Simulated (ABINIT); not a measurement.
# AlAs (F-43m): G0W0 in ABINIT against the k mesh

How does the gap of AlAs (F-43m) converge in the k mesh?

Method: LDA and many-body steps on it, plane waves, in ABINIT 10.8.3.

## (1) Set-up

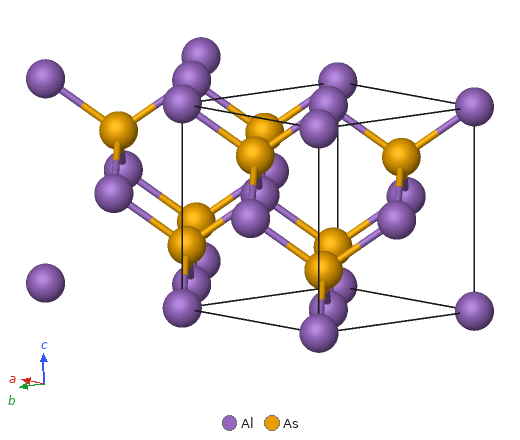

Start, viewed from a free direction; aluminium purple, arsenic orange. 2×1×1 cells are drawn. This picture shows the conventional cell, with its axes. Bonds to atoms that aren't drawn are left out. Some periodic images of atoms are drawn too.

The cell and positions come from the Crystallography Open Database and are kept as given unless a step says otherwise.

## (2) Empty states on the mesh, 4×4×4 mesh, 90 bands

This step: ABINIT 10.8.3; DFT, LDA, plane waves, norm-conserving pseudopotentials.

The sums over transitions need many empty states on a uniform mesh; this step solves for them.

The input, run.abi:

```
acell 3*1.0 Angstrom
rprim 
  0.000000000000 2.830400000000 2.830400000000
  2.830400000000 0.000000000000 2.830400000000
  2.830400000000 2.830400000000 -0.000000000000
ntypat 2
znucl 13 33
natom 2
typat 1 2
xred 
  0.000000000000 0.000000000000 0.000000000000
  0.250000000000 0.250000000000 0.250000000000
pp_dirpath "pseudos"
pseudos "Al.upf, As.upf"
ecut 34
ngkpt 4 4 4
nshiftk 1
shiftk 0 0 0
kptopt 1
chksymbreak 0
irdden 1
istwfk *1
nband 90
prtvol 0
optdriver 6
gwr_task "HDIAGO"
paral_kgb 0
occopt 1
indata_prefix "in"
outdata_prefix "out"
tmpdata_prefix "tmp"
```

Run with:

```bash
OMP_NUM_THREADS=1 mpirun -n 4 abinit run.abi > log
```

Numbers of over 12 decimals in the logs are rounded to 6 here.

The log of the run:

```text
.Version 10.8.3 of ABINIT. v10.8.2 released Aug 2026.

 Symmetries : space group F-4 3 m (#216); Bravais cF (face-center cubic)
[... echo of the input left out ...]
== DATASET  1 ==================================================================
-   mpi_nproc: 4, omp_nthreads: 1 (-1 if OMP is not activated)

--- !DatasetInfo
iteration_state: {dtset: 1, }
dimensions: {natom: 2, nkpt: 8, mband: 90, nsppol: 1, nspinor: 1, nspden: 1, mpw: 2914, }
cutoff_energies: {ecut:  34.0, pawecutdg:  -1.0, }
[...]
Indirect band gap semiconductor
 Fundamental gap:     1.351 (eV)
   VBM:     3.709 (eV) at k: [ 0.0000E+00,  0.0000E+00,  0.0000E+00]
   CBM:     5.060 (eV) at k: [ 5.0000E-01,  5.0000E-01,  0.0000E+00]
 Direct gap:         1.835 (eV) at k: [ 0.0000E+00,  0.0000E+00,  0.0000E+00]

== END DATASET(S) ==============================================================
================================================================================

 -outvars: echo values of variables after computation  --------
           etotal      0.0000000000E+00
            nband          90
             nkpt           8
          spgroup         216
 [... the other variables as echoed above ...]

 Calculation completed.
```

Run time: 40 s. Hardware: 4 MPI ranks of Arm Neoverse V1, shared host; peak memory 2 GiB; 2.7 min of CPU time.

This step gave:

* gap: 1.351 eV
* k of the valence top: 0, 0, 0
* k of the conduction bottom: 0.5, 0.5, 0
* least direct gap: 1.835 eV
* k points computed: 8
* lowest point of the top converged band, above the valence top: 70.1548 eV

On this mesh the gap is 1.351 eV.

The density comes from a self-consistent run that is not shown.

## (3) Empty states on the mesh, 2×2×2 mesh, 31 bands

Changes to run.abi since step 2:

```diff
@@ -15,3 +15,3 @@
 ecut 34
-ngkpt 4 4 4
+ngkpt 2 2 2
 nshiftk 1
@@ -20,10 +20,10 @@
 chksymbreak 0
+iscf -2
 irdden 1
 istwfk *1
-nband 90
+nband 31
+nbdbuf 4
+tolwfr 1e-09
+nstep 60
 prtvol 0
-optdriver 6
-gwr_task "HDIAGO"
-paral_kgb 0
-occopt 1
 indata_prefix "in"
```

The log of the run:

```text
.Version 10.8.3 of ABINIT. v10.8.2 released Aug 2026.

 Symmetries : space group F-4 3 m (#216); Bravais cF (face-center cubic)
[... echo of the input left out ...]
== DATASET  1 ==================================================================
-   mpi_nproc: 4, omp_nthreads: 1 (-1 if OMP is not activated)
-    --> not optimal distribution: autoparal keyword recommended in input file <--

--- !DatasetInfo
iteration_state: {dtset: 1, }
dimensions: {natom: 2, nkpt: 3, mband: 31, nsppol: 1, nspinor: 1, nspden: 1, mpw: 2914, }
cutoff_energies: {ecut:  34.0, pawecutdg:  -1.0, }
[...]
0.13630    0.20372    0.29299    0.29299    0.29299    0.45370    0.47043    0.47043
   0.55365    0.55365    0.55365    0.67473    1.00268    1.00268    1.00268    1.07847
   1.07847    1.08481    1.08481    1.08481    1.15177    1.15177    1.15177
 prteigrs : prtvol=0 or 1, do not print more k-points.

== END DATASET(S) ==============================================================
================================================================================

 -outvars: echo values of variables after computation  --------
            nband          31
             nkpt           3
          spgroup         216
 [... the other variables as echoed above ...]

 Calculation completed.
```

Wall time 4 s (4 MPI ranks); peak memory 0.23 GiB; 16 s of CPU time.

Numbers from this step:

```
gap                                                           : 1.351 eV
k of the valence top                                          : 0, 0, 0
k of the conduction bottom                                    : 0.5, 0.5, 0
least direct gap                                              : 1.835 eV
k points computed                                             : 3
lowest point of the top converged band, above the valence top : 21.50 eV
```

On this mesh the gap is 1.351 eV.

## (4) Empty states on the mesh, 6×6×6 mesh, 31 bands

Changes to run.abi since step 3:

```diff
@@ -15,3 +15,3 @@
 ecut 34
-ngkpt 2 2 2
+ngkpt 6 6 6
 nshiftk 1
```

The log of the run:

```text
.Version 10.8.3 of ABINIT. v10.8.2 released Aug 2026.

 Symmetries : space group F-4 3 m (#216); Bravais cF (face-center cubic)
[... echo of the input left out ...]
== DATASET  1 ==================================================================
-   mpi_nproc: 4, omp_nthreads: 1 (-1 if OMP is not activated)

--- !DatasetInfo
iteration_state: {dtset: 1, }
dimensions: {natom: 2, nkpt: 16, mband: 31, nsppol: 1, nspinor: 1, nspden: 1, mpw: 2914, }
cutoff_energies: {ecut:  34.0, pawecutdg:  -1.0, }
[...]
0.13630    0.20372    0.29299    0.29299    0.29299    0.45370    0.47043    0.47043
   0.55365    0.55365    0.55365    0.67473    1.00268    1.00268    1.00268    1.07847
   1.07847    1.08481    1.08481    1.08481    1.15177    1.15177    1.15177
 prteigrs : prtvol=0 or 1, do not print more k-points.

== END DATASET(S) ==============================================================
================================================================================

 -outvars: echo values of variables after computation  --------
            nband          31
             nkpt          16
          spgroup         216
 [... the other variables as echoed above ...]

 Calculation completed.
```

It took 9.3 s on 4 MPI ranks; peak memory 0.25 GiB; 37 s of CPU time.

This step gave:

- gap: 1.351 eV
- k of the valence top: 0, 0, 0
- k of the conduction bottom: 0.5, 0.5, 0
- least direct gap: 1.835 eV
- k points computed: 16
- lowest point of the top converged band, above the valence top: 21.50 eV

On this mesh the gap is 1.351 eV.

## (5) Screening, 2×2×2 mesh, 27 bands, screening to 106.1 eV

The RPA dielectric matrix is built and inverted for each q.

This step: RPA screening on LDA, plane waves, norm-conserving pseudopotentials.

Changes to run.abi since step 4:

```diff
@@ -15,3 +15,3 @@
 ecut 34
-ngkpt 6 6 6
+ngkpt 2 2 2
 nshiftk 1
@@ -20,10 +20,11 @@
 chksymbreak 0
-iscf -2
-irdden 1
 istwfk *1
-nband 31
-nbdbuf 4
-tolwfr 1e-09
-nstep 60
-prtvol 0
+occopt 1
+irdwfk 1
+optdriver 3
+nband 27
+ecuteps 3.9
+inclvkb 2
+awtr 1
+symchi 1
 indata_prefix "in"
```

The log of the run:

```text
.Version 10.8.3 of ABINIT. v10.8.2 released Aug 2026.

 Symmetries : space group F-4 3 m (#216); Bravais cF (face-center cubic)
[... echo of the input left out ...]
== DATASET  1 ==================================================================
-   mpi_nproc: 4, omp_nthreads: 1 (-1 if OMP is not activated)

--- !DatasetInfo
iteration_state: {dtset: 1, }
dimensions: {natom: 2, nkpt: 3, mband: 27, nsppol: 1, nspinor: 1, nspden: 1, mpw: 2914, }
cutoff_energies: {ecut:  34.0, pawecutdg:  -1.0, }
electrons: {nelect:   1.80000000E+01, charge:   0.00000000E+00, occopt:   1.00000000E+00, tsmear:   1.00000000E-02, }

 SCREENING: Calculation of the susceptibility and dielectric matrices

 Based on a program developped by R.W. Godby, V. Olevano, G. Onida, and L. Reining.
 Incorporated in ABINIT by V. Olevano, G.-M. Rignanese, and M. Torrent.
.Using double precision arithmetic ; gwpc =  8

[... cell and pseudopotentials left out ...]
--------------------------------------------------------------------------------

 ==== K-mesh for the wavefunctions ====
 Number of points in the irreducible wedge :     3
[... list of points left out ...]
 Together with 24 symmetry operations and time-reversal symmetry
 yields     8 points in the full Brillouin Zone.

 ==== Q-mesh for the screening function ====
 Number of points in the irreducible wedge :     3
[... list of points left out ...]
 Together with 24 symmetry operations and time-reversal symmetry
 yields     8 points in the full Brillouin Zone.

 setmesh: FFT mesh size selected  =    27x   27x   27
          total number of points  =        19683

 vcoul_init : cutoff-mode = AUXILIARY_FUNCTION
 q-points for optical limit:   1
     1)      0.000010    0.000020    0.000030

- screening: taking advantage of time-reversal symmetry
- Maximum band index for partially occupied states nbvw = 9
- Remaining bands to be divided among processors   nbcw = 18
- Number of bands treated by each node ~4

 Number of electrons calculated from density =   18.0000; Expected =   18.0000
 average of density, n =  0.058817
 r_s =    1.5952
 omega_plasma =   23.3941 [eV]

 calculating chi0 at frequencies [eV] :
  1    0.000000E+00    0.000000E+00
  2    0.000000E+00    2.339413E+01

--------------------------------------------------------------------------------
  q-point number  1        q = ( 0.000000, 0.000000, 0.000000) [r.l.u.]
--------------------------------------------------------------------------------
[... chi0 elements left out ...]
 For q-point:  0.000010 0.000020 0.000030
  dielectric constant =  42.5458
  dielectric constant without local fields =  51.0340

  Average fulfillment of the sum rule on Im[epsilon] for q-point    1 :     24.19  [%]
[... wings left out ...]
  q-point number  2        q = ( 0.500000, 0.000000, 0.000000) [r.l.u.]
--------------------------------------------------------------------------------
[... chi0 elements left out ...]
  Average fulfillment of the sum rule on Im[epsilon] for q-point    2 :     35.32  [%]

 [... 1 further q-points ...]
```

It took 2.6 s on 4 MPI ranks; peak memory 0.09 GiB; 10 s of CPU time.

This step gave:

```yaml
eps_infinity_with_local_fields_on_this_mesh_along_the_program_s_q_direction: 42.55
the_same_without_local_fields: 51.03
plasma_frequency: 23.39 eV
plane_waves_in_the_screening_matrix: 113
```

Local fields lower ε∞ by 17 %. On a Γ-centred mesh this coarse the value itself is usually too large, while a short band sum pulls it down.

## (6) 2×2×2

This step: G0W0 on LDA, plane waves, norm-conserving pseudopotentials.

Changes to run.abi since step 5:

```diff
@@ -23,8 +23,17 @@
 irdwfk 1
-optdriver 3
+optdriver 4
 nband 27
+gwcalctyp 0
+ecutsigx 34
+symsigma 1
+nkptgw 2
+kptgw 
+  0.0000000000 0.0000000000 0.0000000000
+  0.5000000000 0.5000000000 0.0000000000
+bdgw 
+  7 13
+  8 11
 ecuteps 3.9
-inclvkb 2
-awtr 1
-symchi 1
+irdscr 1
+ppmodel 1
 indata_prefix "in"
```

The log of the run:

```text
.Version 10.8.3 of ABINIT. v10.8.2 released Aug 2026.

 Symmetries : space group F-4 3 m (#216); Bravais cF (face-center cubic)
[... echo of the input left out ...]
== DATASET  1 ==================================================================
-   mpi_nproc: 4, omp_nthreads: 1 (-1 if OMP is not activated)

--- !DatasetInfo
iteration_state: {dtset: 1, }
dimensions: {natom: 2, nkpt: 3, mband: 27, nsppol: 1, nspinor: 1, nspden: 1, mpw: 2914, }
cutoff_energies: {ecut:  34.0, pawecutdg:  -1.0, }
electrons: {nelect:   1.80000000E+01, charge:   0.00000000E+00, occopt:   1.00000000E+00, tsmear:   1.00000000E-02, }

 SIGMA: Calculation of the GW corrections

 Based on a program developped by R.W. Godby, V. Olevano, G. Onida, and L. Reining.
 Incorporated in ABINIT by V. Olevano, G.-M. Rignanese, and M. Torrent.
.Using double precision arithmetic ; gwpc =  8

[... cell and pseudopotentials left out ...]
--------------------------------------------------------------------------------

 ==== K-mesh for the wavefunctions ====
 Number of points in the irreducible wedge :     3
[... list of points left out ...]
 Together with 24 symmetry operations and time-reversal symmetry
 yields     8 points in the full Brillouin Zone.

 ==== Q-mesh for screening function ====
 Number of points in the irreducible wedge :     3
[... list of points left out ...]
 Together with 24 symmetry operations and time-reversal symmetry
 yields     8 points in the full Brillouin Zone.

 vcoul_init : cutoff-mode = AUXILIARY_FUNCTION
 q-points for optical limit:   1
     1)      0.000010    0.000020    0.000030
 setmesh: FFT mesh size selected  =    40x   40x   40
          total number of points  =        64000

 Number of electrons calculated from density =   18.0000; Expected =   18.0000
 average of density, n =  0.058817
 r_s =    1.5952
 omega_plasma =   23.3941 [eV]

 === KS Band Gaps ===
  >>>> For spin  1
   Minimum direct gap =   1.8347 [eV], located at k-point      :   0.0000  0.0000  0.0000
   Fundamental gap    =   1.3509 [eV], Top of valence bands at :   0.0000  0.0000  0.0000
                                       Bottom of conduction at :   0.5000  0.5000  0.0000
 SIGMA fundamental parameters:
 PLASMON POLE MODEL  1
 number of plane-waves for SigmaX                 2891
 number of plane-waves for SigmaC and W            113
 number of plane-waves for wavefunctions          2891
 number of bands                                    27
 number of independent spin polarizations            1
 number of spinorial components                      1
 number of k-points in IBZ                           3
 number of q-points in IBZ                           3
 number of symmetry operations                      24
 number of k-points in BZ                            8
 number of q-points in BZ                            8
 number of frequencies for dSigma/dE                 9
 frequency step for dSigma/dE [eV]                0.25
 number of omega for Sigma on real axis              0
 max omega for Sigma on real axis  [eV]           0.00
 zcut for avoiding poles [eV]                     0.10

 EPSILON^-1 parameters (SCR file):
 dimension of the eps^-1 matrix on file            113
 dimension of the eps^-1 matrix used               113
 number of plane-waves for wavefunctions          2891
 number of bands                                    27
 number of q-points in IBZ                           3
 number of frequencies                               2
 number of real frequencies                          1
 number of imag frequencies                          1

 matrix elements of self-energy operator (all in [eV])

 Perturbative Calculation

--- !SelfEnergy_ee
iteration_state: {dtset: 1, }
kpoint     : [   0.000,    0.000,    0.000, ]
spin       : 1
KS_gap     :    1.835
QP_gap     :    2.946
Delta_QP_KS:    1.112
data: !SigmaeeData |
     Band     E0 <VxcDFT>   SigX SigC(E0)      Z dSigC/dE  Sig(E)    E-E0       E
        7   3.709 -12.865 -15.683   2.823   0.809  -0.236 -12.861   0.004   3.713
        8   3.709 -12.865 -15.683   2.823   0.809  -0.236 -12.861   0.004   3.713
        9   3.709 -12.865 -15.683   2.823   0.809  -0.236 -12.861   0.004   3.713
       10   5.544 -11.719  -6.623  -3.720   0.811  -0.233 -10.603   1.116   6.659
       11   7.973  -9.380  -4.299  -3.797   0.807  -0.240  -8.345   1.035   9.008
       12   7.973  -9.380  -4.299  -3.797   0.807  -0.240  -8.345   1.035   9.008
       13   7.973  -9.380  -4.299  -3.797   0.807  -0.240  -8.345   1.035   9.008

--- !SelfEnergy_ee
iteration_state: {dtset: 1, }
kpoint     : [   0.500,    0.500,    0.000, ]
spin       : 1
KS_gap     :    3.523
QP_gap     :    4.468
Delta_QP_KS:    0.945
data: !SigmaeeData |
     Band     E0 <VxcDFT>   SigX SigC(E0)      Z dSigC/dE  Sig(E)    E-E0       E
        8   1.536 -11.463 -14.387   2.739   0.799  -0.252 -11.611  -0.148   1.388
        9   1.536 -11.463 -14.387   2.739   0.799  -0.252 -11.611  -0.148   1.388
       10   5.060  -8.320  -3.716  -3.637   0.824  -0.214  -7.523   0.797   5.857
       11   5.922  -9.016  -4.311  -3.509   0.823  -0.216  -8.032   0.984   6.906

== END DATASET(S) ==============================================================
================================================================================

 -outvars: echo values of variables after computation  --------
           etotal      0.0000000000E+00
            nband          27
             nkpt           3
          spgroup         216
 [... the other variables as echoed above ...]

 Calculation completed.
```

The job ended after 2.7 s (4 MPI ranks; peak memory 0.1 GiB).

This step gave:

| Item | Value |
| --- | --- |
| G0W0 gap on the points computed | 2.144 eV |
| starting gap on the mesh | 1.351 eV |
| k of the valence top | 0, 0, 0 |
| k of the conduction bottom | 0.5, 0.5, 0 |
| Z at the valence top | 0.809 |
| Z at the conduction bottom | 0.824 |
| least direct G0W0 gap on the computed points | 2.946 eV |

## (7) Screening, 4×4×4 mesh, 27 bands, screening to 106.1 eV

This step: RPA screening on LDA, plane waves, norm-conserving pseudopotentials.

Changes to run.abi since step 6:

```diff
@@ -15,3 +15,3 @@
 ecut 34
-ngkpt 2 2 2
+ngkpt 4 4 4
 nshiftk 1
@@ -23,17 +23,8 @@
 irdwfk 1
-optdriver 4
+optdriver 3
 nband 27
-gwcalctyp 0
-ecutsigx 34
-symsigma 1
-nkptgw 2
-kptgw 
-  0.0000000000 0.0000000000 0.0000000000
-  0.5000000000 0.5000000000 0.0000000000
-bdgw 
-  7 13
-  8 11
 ecuteps 3.9
-irdscr 1
-ppmodel 1
+inclvkb 2
+awtr 1
+symchi 1
 indata_prefix "in"
```

The log of the run:

```text
.Version 10.8.3 of ABINIT. v10.8.2 released Aug 2026.

 Symmetries : space group F-4 3 m (#216); Bravais cF (face-center cubic)
[... echo of the input left out ...]
== DATASET  1 ==================================================================
-   mpi_nproc: 4, omp_nthreads: 1 (-1 if OMP is not activated)

--- !DatasetInfo
iteration_state: {dtset: 1, }
dimensions: {natom: 2, nkpt: 8, mband: 27, nsppol: 1, nspinor: 1, nspden: 1, mpw: 2914, }
cutoff_energies: {ecut:  34.0, pawecutdg:  -1.0, }
electrons: {nelect:   1.80000000E+01, charge:   0.00000000E+00, occopt:   1.00000000E+00, tsmear:   1.00000000E-02, }

 SCREENING: Calculation of the susceptibility and dielectric matrices

 Based on a program developped by R.W. Godby, V. Olevano, G. Onida, and L. Reining.
 Incorporated in ABINIT by V. Olevano, G.-M. Rignanese, and M. Torrent.
.Using double precision arithmetic ; gwpc =  8

[... cell and pseudopotentials left out ...]
--------------------------------------------------------------------------------

 ==== K-mesh for the wavefunctions ====
 Number of points in the irreducible wedge :     8
[... list of points left out ...]
 Together with 24 symmetry operations and time-reversal symmetry
 yields    64 points in the full Brillouin Zone.

 ==== Q-mesh for the screening function ====
 Number of points in the irreducible wedge :     8
[... list of points left out ...]
 Together with 24 symmetry operations and time-reversal symmetry
 yields    64 points in the full Brillouin Zone.

 setmesh: FFT mesh size selected  =    27x   27x   27
          total number of points  =        19683

 vcoul_init : cutoff-mode = AUXILIARY_FUNCTION
 q-points for optical limit:   1
     1)      0.000010    0.000020    0.000030

- screening: taking advantage of time-reversal symmetry
- Maximum band index for partially occupied states nbvw = 9
- Remaining bands to be divided among processors   nbcw = 18
- Number of bands treated by each node ~4

 Number of electrons calculated from density =   18.0000; Expected =   18.0000
 average of density, n =  0.058817
 r_s =    1.5952
 omega_plasma =   23.3941 [eV]

 calculating chi0 at frequencies [eV] :
  1    0.000000E+00    0.000000E+00
  2    0.000000E+00    2.339413E+01

--------------------------------------------------------------------------------
  q-point number  1        q = ( 0.000000, 0.000000, 0.000000) [r.l.u.]
--------------------------------------------------------------------------------
[... chi0 elements left out ...]
 For q-point:  0.000010 0.000020 0.000030
  dielectric constant =  15.7235
  dielectric constant without local fields =  17.6666

  Average fulfillment of the sum rule on Im[epsilon] for q-point    1 :     26.78  [%]
[... wings left out ...]
  q-point number  2        q = ( 0.250000, 0.000000, 0.000000) [r.l.u.]
--------------------------------------------------------------------------------
[... chi0 elements left out ...]
  Average fulfillment of the sum rule on Im[epsilon] for q-point    2 :     42.76  [%]

 [... 6 further q-points ...]
```

Run time: 5.3 s. Hardware: 4 MPI ranks; peak memory 0.43 GiB; 21 s of CPU time.

Numbers from this step:

| Quantity | Value |
| --- | --- |
| ε∞ with local fields, on this mesh, along the program's q direction | 15.72 |
| the same without local fields | 17.67 |
| plasma frequency | 23.39 eV |
| plane waves in the screening matrix | 113 |

[end of part 1 of 2]

[Paths, hosts, dates, memory and timing lines, banners, echoed tables and standing remarks are left out of the program output.]

[Logs are printed without paths, hosts, clocks, repeated set-up lines and the standing remarks that a program may print on its own settings, such as how far it seeks lower states.]

[Runs of the session that timed out or met a known fault of the program may be left out.]

[Hosts, paths, dates, database ids (printed as entryN), source tags and the programs' standing remarks are cut or masked in the printed files.]

[G0W0 gaps are taken among the corrected bands and points alone; a level outside them can change the order at an edge.]

[Where the unnamed code stands beside ABINIT at settings called matched, ABINIT's density can come from a denser mesh and the files from another edition; pairs whose starting gaps differed by over 0.03 eV were left out, so agreement reads better than it is.]
